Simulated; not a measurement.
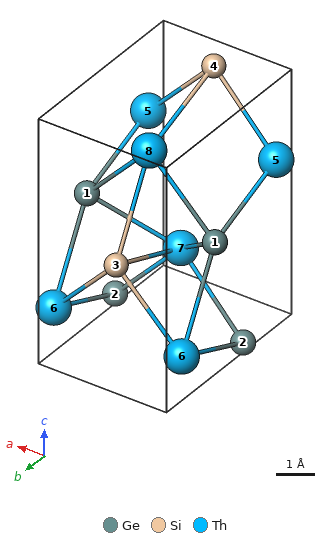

*The input geometry (ball-and-stick view of the cell of the calculation, seen at an oblique angle; atoms are numbered from 1 in the order of the input).*

**Geometry relaxation of Th2GeSi (part 1 of 2)**

Th2GeSi (Pmc2₁, 8 atoms in the cell), computed with DFT PBEsol + D3(BJ), scalar-relativistic, plane waves, PAW, no spin polarisation.

The structure derives from a Materials Project entry. It belongs to a series of runs on one base structure; here: volume × 1.02. Figures and captions count atoms from 1; the log counts them from 0 in places.

The input
```yaml
crystal:
  lattice:
    - [4.1895790196, 0.0, 0.0]
    - [0.0, 5.8754731643, 0.0]
    - [0.0, 0.0, 7.8638461641]
  atoms:
    - { symbol: Ge, position: [0.0, 0.6126852505, 0.5403164802] }
    - { symbol: Ge, position: [0.0, 0.3873147495, 0.0403164802] }
    - { symbol: Si, position: [0.5, 0.8901418961, 0.4585599015] }
    - { symbol: Si, position: [0.5, 0.1098581039, 0.9585599015] }
    - { symbol: Th, position: [0.0, 0.1220601304, 0.6803932129] }
    - { symbol: Th, position: [0.0, 0.8779398696, 0.1803932129] }
    - { symbol: Th, position: [0.5, 0.3733590384, 0.3207304051] }
    - { symbol: Th, position: [0.5, 0.6266409616, 0.8207304051] }
basis:
  ecutwfc: 420
  ecutrho_ratio: 4
kpoints:
  mp_grid: { grid: [6, 4, 4] }
hamiltonian:
  xc: pbesol
  dispersion: d3bj
scf:
  occupations: { method: gaussian, width: 0.05 }
output:
  forces: true
  stress: true
  eigenvalues: true
relax:
  f_tol: 0.01
  max_steps: 40
  cell: { stress_tol: 0.1, fix: [volume] }
```

Command:
```bash
dft run input.yaml --threads 8 --pin off --max-ram 12288MiB --backend cpu --events-out ev --progress --plain --runs-dir out
```

Log
```
Engine: dft, aarch64-unknown-linux-gnu
Pseudopotentials: kind: paw
Pseudopotential: Ge, paw, valence charge 14, recommended cutoff 420 eV (normal), Ge.paw
Pseudopotential: Si, paw, valence charge 4, recommended cutoff 420 eV (normal), Si.paw
Pseudopotential: Th, paw, valence charge 12, recommended cutoff 420 eV (normal), Th.paw
Functional definition: PBEsol
  exchange = pbesol_x
  correlation = pbesol_c
Crystal: 8 atoms, lattice volume = 193.575 Å³
Basis set: ecut = 420 eV, 3775 PW (Γ), exchange–correlation on 60×80×108 points (8 copies of the dense FFT grid, shifted against one another)
Bands: 51, of which v1, the nominal top of the filled ones, is band 42 counted from 1 (41 counted from 0)
Symmetry: 4 space group operations
Space group: Pmc21 (ITA 26), of the structure as read, at distance tolerance 5.8e-5 Å
k-points: 36 of 96 (time reversal used)
Non-local potential: Ge, projectors of the file, l = 0: 2, l = 1: 2, l = 2: 3, l = 3: 1
Non-local potential: Si, projectors of the file, l = 0: 2, l = 1: 2, l = 2: 2
Non-local potential: Th, projectors of the file, l = 0: 3, l = 1: 2, l = 2: 2, l = 3: 3
PAW form: soft (Blöchl's): semilocal exchange-correlation on the pseudo side does not see the compensation charge
PAW frozen core: Ge, regenerated for the run's functional, and the local potential with it (the file was generated under x = pbe(κ = 0.804, μ = 0.2195149727645171), c = pbe(β = 0.06672455060314922))
PAW frozen core: Si, regenerated for the run's functional, and the local potential with it (the file was generated under x = pbe(κ = 0.804, μ = 0.2195149727645171), c = pbe(β = 0.06672455060314922))
PAW frozen core: Th, regenerated for the run's functional, and the local potential with it (the file was generated under x = pbe(κ = 0.804, μ = 0.2195149727645171), c = pbe(β = 0.06672455060314922))
PAW one-centre angular grid: Ge, 590 points (default); XC on 64 Gauss nodes
PAW one-centre angular grid: Si, 110 points (default); XC on 64 Gauss nodes
PAW one-centre angular grid: Th, 590 points (default); XC on 64 Gauss nodes
Initial density: superposition of atomic densities (neutral atoms: chi_scale 0, normalization atom), corrected by the library's trained network
Initial wavefunctions: pseudopotential atomic-orbital guess
Functional: x = pbesol(κ = 0.804, μ = 0.12345679012345678), c = pbesol(β = 0.046)
SCF iter   1: F=—  HF=-61984.330768 eV  |F-HF|=—  |Δ(HF+E_count)|=         —  Δρ=4.18e-3  dr2=3.36e-2  ethr=1.77e-3  ⟨swp⟩=6.0  Hψ=7585  notcnv=0  defer=1
preconditioner: auto → Kerker (q_TF=auto, 2.374 Å⁻¹)  [metal: Δε(μ)=0.009 eV  Ē_g=10.521 eV  σ=0.050 eV  W_gap=0.10  n_scr=42 (ndim 8)  ℏωp=20.0 eV  f_vac=0.000  D(μ)=3.33/eV (n_scr^D=16)]
SCF iter   2: F=—  HF=-61984.322140 eV  |F-HF|=—  |Δ(HF+E_count)|=   8.63e-3  Δρ=2.46e-3  dr2=1.10e-2  ethr=3.99e-5  ⟨swp⟩=2.8  Hψ=3687  notcnv=0  defer=58
SCF iter   3: F=—  HF=-61984.320653 eV  |F-HF|=—  |Δ(HF+E_count)|=   1.49e-3  Δρ=4.60e-4  dr2=3.82e-4  ethr=1.31e-5  ⟨swp⟩=2.1  Hψ=3243  notcnv=0  defer=58
SCF iter   4: F=—  HF=-61984.320461 eV  |F-HF|=—  |Δ(HF+E_count)|=   1.92e-4  Δρ=1.65e-4  dr2=8.81e-5  ethr=4.55e-7  ⟨swp⟩=2.0  Hψ=3033  notcnv=0  defer=58
SCF iter   5: F=—  HF=-61984.320417 eV  |F-HF|=—  |Δ(HF+E_count)|=   4.44e-5  Δρ=9.03e-5  dr2=1.74e-5  ethr=1.05e-7  ⟨swp⟩=2.0  Hψ=3093  notcnv=0  defer=60
SCF iter   6: F=—  HF=-61984.320412 eV  |F-HF|=—  |Δ(HF+E_count)|=   4.82e-6  Δρ=1.50e-5  dr2=5.92e-7  ethr=2.08e-8  ⟨swp⟩=2.0  Hψ=3088  notcnv=0  defer=61
SCF iter   7: F=-61984.320412 eV  HF=-61984.320412 eV  |F-HF|=1.04e-8  |Δ(HF+E_count)|=   1.06e-7  Δρ=3.03e-6  dr2=2.29e-8  ethr=1.19e-10  ⟨swp⟩=14.0  Hψ=9062  notcnv=0
SCF 1 converged in 7 iterations: F = -61984.320412 eV  dr2 = 2.29e-8
  greatest PAW one-centre occupation: 0.998 electrons in one spin orbital (limit 2), on the Ge atom at site 0 (counted from 0), in its partial waves of l = 2
relax step   1: F+E_penalty+E_count = -61984.32041203 eV  Δ(F+E_penalty+E_count) = +0.000e0 eV  max|allowed force component| = 3.130e-2 eV/Å  Δτ_max = 0.0000 Å  P = -3.412 GPa  Ω = 193.575 Å³  fix = [volume]  reactions: volume -3.412 GPa  (7 SCF iters, dr2 threshold 1.00e-7 eV, accepted)
Basis set: ecut = 420 eV, 3771 PW (Γ), exchange–correlation on 60×80×108 points (8 copies of the dense FFT grid, shifted against one another)
Initial density: handed on by an earlier stage of this run
Initial wavefunctions: those handed on with the density
iter 1 solved again at ethr=2.65e-6 eV; its pass at ethr=3.10e-3 eV (dr2=2.23e-3 eV) is discarded
SCF iter   1: F=—  HF=-61984.321295 eV  |F-HF|=—  |Δ(HF+E_count)|=         —  Δρ=8.68e-4  dr2=2.31e-3  ethr=2.65e-6  ⟨swp⟩=2.3  Hψ=8577  notcnv=0
preconditioner: auto → Kerker (q_TF=auto, 2.374 Å⁻¹)  [metal: Δε(μ)=0.031 eV  Ē_g=10.529 eV  σ=0.050 eV  W_gap=0.31  n_scr=42 (ndim 8)  ℏωp=20.0 eV  f_vac=0.000  D(μ)=3.21/eV (n_scr^D=16)]
SCF iter   2: F=—  HF=-61984.320830 eV  |F-HF|=—  |Δ(HF+E_count)|=   4.65e-4  Δρ=4.87e-4  dr2=8.05e-4  ethr=2.65e-6  ⟨swp⟩=1.0  Hψ=1837  notcnv=0
SCF iter   3: F=—  HF=-61984.320612 eV  |F-HF|=—  |Δ(HF+E_count)|=   2.18e-4  Δρ=5.94e-5  dr2=6.97e-6  ethr=9.59e-7  ⟨swp⟩=3.0  Hψ=3365  notcnv=0
SCF iter   4: F=—  HF=-61984.320587 eV  |F-HF|=—  |Δ(HF+E_count)|=   2.53e-5  Δρ=1.40e-5  dr2=9.42e-7  ethr=8.30e-9  ⟨swp⟩=3.0  Hψ=3469  notcnv=0
SCF iter   5: F=—  HF=-61984.320586 eV  |F-HF|=—  |Δ(HF+E_count)|=   2.11e-7  Δρ=5.91e-6  dr2=5.79e-8  ethr=7.29e-11  ⟨swp⟩=8.0  Hψ=10051  notcnv=0
SCF iter   6: F=-61984.320586 eV  HF=-61984.320586 eV  |F-HF|=5.60e-9  |Δ(HF+E_count)|=   6.90e-8  Δρ=2.16e-6  dr2=6.84e-9  ethr=6.89e-11  ⟨swp⟩=4.1  Hψ=5485  notcnv=0
SCF 2 converged in 6 iterations: F = -61984.320586 eV  dr2 = 6.84e-9
relax step   2: F+E_penalty+E_count = -61984.32058631 eV  Δ(F+E_penalty+E_count) = -1.743e-4 eV  max|allowed force component| = 5.951e-2 eV/Å  Δτ_max = 0.0158 Å  P = -3.307 GPa  Ω = 193.575 Å³  energy of the carried Pulay correction = +1.082e-16 eV  fix = [volume]  reactions: volume -3.307 GPa  (6 SCF iters, dr2 threshold 6.12e-8 eV, accepted)
Basis set: ecut = 420 eV, 3767 PW (Γ), exchange–correlation on 60×80×108 points (8 copies of the dense FFT grid, shifted against one another)
iter 1 solved again at ethr=7.31e-7 eV; its pass at ethr=3.10e-3 eV (dr2=6.14e-4 eV) is discarded
SCF iter   1: F=—  HF=-61984.321588 eV  |F-HF|=—  |Δ(HF+E_count)|=         —  Δρ=3.89e-4  dr2=6.40e-4  ethr=7.31e-7  ⟨swp⟩=2.6  Hψ=8401  notcnv=0
preconditioner: auto → Kerker (q_TF=auto, 2.374 Å⁻¹)  [metal: Δε(μ)=0.009 eV  Ē_g=10.518 eV  σ=0.050 eV  W_gap=0.11  n_scr=42 (ndim 8)  ℏωp=20.0 eV  f_vac=0.000  D(μ)=3.23/eV (n_scr^D=16)]
SCF iter   2: F=—  HF=-61984.321469 eV  |F-HF|=—  |Δ(HF+E_count)|=   1.19e-4  Δρ=2.23e-4  dr2=2.33e-4  ethr=7.31e-7  ⟨swp⟩=1.1  Hψ=1838  notcnv=0
SCF iter   3: F=—  HF=-61984.321407 eV  |F-HF|=—  |Δ(HF+E_count)|=   6.23e-5  Δρ=2.93e-5  dr2=1.49e-6  ethr=2.78e-7  ⟨swp⟩=2.2  Hψ=2576  notcnv=0
SCF iter   4: F=—  HF=-61984.321391 eV  |F-HF|=—  |Δ(HF+E_count)|=   1.62e-5  Δρ=6.58e-6  dr2=1.81e-7  ethr=2.63e-10  ⟨swp⟩=9.8  Hψ=9592  notcnv=0
SCF iter   5: F=-61984.321390 eV  HF=-61984.321391 eV  |F-HF|=4.97e-8  |Δ(HF+E_count)|=   4.08e-8  Δρ=3.11e-6  dr2=1.50e-8  ethr=2.16e-10  ⟨swp⟩=2.1  Hψ=6704  notcnv=0
SCF 3 converged in 5 iterations: F = -61984.321390 eV  dr2 = 1.50e-8
  greatest PAW one-centre occupation: 0.998 electrons in one spin orbital (limit 2), on the Ge atom at site 1 (counted from 0), in its partial waves of l = 2
relax step   3: F+E_penalty+E_count = -61984.32139048 eV  Δ(F+E_penalty+E_count) = -8.042e-4 eV  max|allowed force component| = 1.272e-2 eV/Å  Δτ_max = 0.0075 Å  P = -3.336 GPa  Ω = 193.575 Å³  energy of the carried Pulay correction = -4.509e-18 eV  fix = [volume]  reactions: volume -3.336 GPa  (5 SCF iters, dr2 threshold 2.21e-7 eV, accepted)
iter 1 solved again at ethr=8.17e-8 eV; its pass at ethr=3.10e-3 eV (dr2=6.86e-5 eV) is discarded
SCF iter   1: F=—  HF=-61984.321457 eV  |F-HF|=—  |Δ(HF+E_count)|=         —  Δρ=1.90e-4  dr2=7.55e-5  ethr=8.17e-8  ⟨swp⟩=2.9  Hψ=8357  notcnv=0
preconditioner: auto → Kerker (q_TF=auto, 2.374 Å⁻¹)  [metal: Δε(μ)=0.010 eV  Ē_g=10.518 eV  σ=0.050 eV  W_gap=0.11  n_scr=42 (ndim 8)  ℏωp=20.0 eV  f_vac=0.000  D(μ)=3.19/eV (n_scr^D=16)]
SCF iter   2: F=—  HF=-61984.321424 eV  |F-HF|=—  |Δ(HF+E_count)|=   3.25e-5  Δρ=1.09e-4  dr2=2.70e-5  ethr=8.17e-8  ⟨swp⟩=1.0  Hψ=1836  notcnv=0
SCF iter   3: F=—  HF=-61984.321415 eV  |F-HF|=—  |Δ(HF+E_count)|=   9.20e-6  Δρ=1.61e-5  dr2=5.19e-7  ethr=3.22e-8  ⟨swp⟩=2.0  Hψ=3204  notcnv=0
SCF iter   4: F=—  HF=-61984.321416 eV  |F-HF|=—  |Δ(HF+E_count)|=   1.18e-6  Δρ=7.27e-6  dr2=1.11e-7  ethr=6.18e-10  ⟨swp⟩=2.0  Hψ=3153  notcnv=0
SCF iter   5: F=-61984.321416 eV  HF=-61984.321416 eV  |F-HF|=1.32e-9  |Δ(HF+E_count)|=   7.84e-8  Δρ=1.67e-6  dr2=6.58e-9  ethr=1.20e-11  ⟨swp⟩=4.6  Hψ=8905  notcnv=0
SCF 4 converged in 5 iterations: F = -61984.321416 eV  dr2 = 6.58e-9
relax step   4: F+E_penalty+E_count = -61984.32141633 eV  Δ(F+E_penalty+E_count) = -2.585e-5 eV  max|allowed force component| = 8.194e-3 eV/Å  Δτ_max = 0.0035 Å  P = -3.324 GPa  Ω = 193.575 Å³  fix = [volume]  reactions: volume -3.324 GPa  (5 SCF iters, dr2 threshold 1.01e-8 eV, accepted)
Initial wavefunctions: pseudopotential atomic-orbital guess (no wavefunctions were taken with the density)
iter 1 solved again at ethr=3.43e-7 eV; its pass at ethr=3.10e-3 eV (dr2=2.88e-4 eV) is discarded
SCF iter   1: F=—  HF=-61984.321441 eV  |F-HF|=—  |Δ(HF+E_count)|=         —  Δρ=6.76e-5  dr2=1.90e-7  ethr=3.43e-7  ⟨swp⟩=3.9  Hψ=13489  notcnv=0
eigensolver tolerance schedule: the retry pair's looser diagonalisation over-reported the residual by 1519.70 of it (diagonalisation noise at 0.20 of the residual, at the tolerance the schedule requests for it); recorded, not acted on — ethr = c·dr2/N_el stays at c = 1.0e-1
SCF iter   2: F=—  HF=-61984.321423 eV  |F-HF|=—  |Δ(HF+E_count)|=   1.79e-5  Δρ=3.42e-5  dr2=5.00e-8  ethr=2.26e-10  ⟨swp⟩=2.8  Hψ=2928  notcnv=0
SCF iter   3: F=—  HF=-61984.321423 eV  |F-HF|=—  |Δ(HF+E_count)|=   1.59e-7  Δρ=8.74e-7  dr2=1.13e-9  ethr=5.96e-11  ⟨swp⟩=1.5  Hψ=2499  notcnv=0
SCF iter   4: F=-61984.321423 eV  HF=-61984.321423 eV  |F-HF|=1.09e-10  |Δ(HF+E_count)|=  7.57e-10  Δρ=2.98e-7  dr2=2.23e-10  ethr=1.00e-12  ⟨swp⟩=10.5  Hψ=8077  notcnv=0
SCF 5 converged in 4 iterations: F = -61984.321423 eV  dr2 = 2.23e-10
relax step   5: F+E_penalty+E_count = -61984.32142276 eV  Δ(F+E_penalty+E_count) = -6.430e-6 eV  max|allowed force component| = 8.214e-3 eV/Å  Δτ_max = 0.0000 Å  P = -3.324 GPa  Ω = 193.575 Å³  fix = [volume]  reactions: volume -3.324 GPa  stress off target by 3.03e-2 GPa on what of the cell is left free  SCF on the basis re-selected at this cell (its energy is not comparable with the rows above)  (4 SCF iters)
```

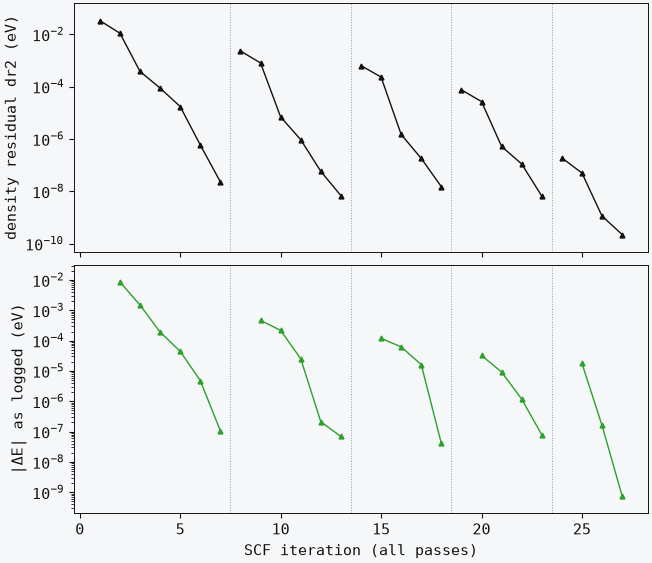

*Convergence of the self-consistent field: density residual dr2 and size of the energy change against the SCF iteration. The dotted lines part the SCF passes of the relaxation: geometry steps, rejected trials and re-solves on a re-selected basis.*

The 5 passes take 4 to 7 iterations each, 27 in all.

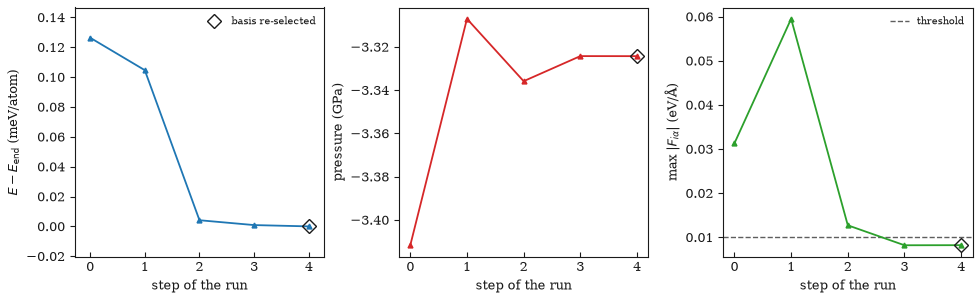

*Progress of the relaxation, step by step (the first geometry is step 0 here and step 1 in the log).*

The largest moves relative to the cell, 0.010 Å, are those of Ge1, Ge2, Si3 and Si4. By element the largest moves are Si 0.010 Å, Ge 0.010 Å, Th 0.008 Å. Distances before and after: Si3–Th7 3.039 → 3.035 Å. The space group stays Pmc2_1 (No. 26). Over 3 geometry steps the energy falls by 0.1 meV per atom. Largest force component: 0.031 eV/Å at the start, 0.0082 eV/Å at the end. The pressure goes from −3.41 to −3.32 GPa. A last SCF at the same geometry on a re-selected plane-wave basis shifts the energy by next to nothing (0.0 meV per atom). (Atoms are counted from 1 in the order of the input.)

Timing: the run behind this (8 atoms in its input) took 28 s of wall time on 8 threads of Arm Neoverse V2, with a peak memory of 1 GiB. The host was shared, and the program was a development build.
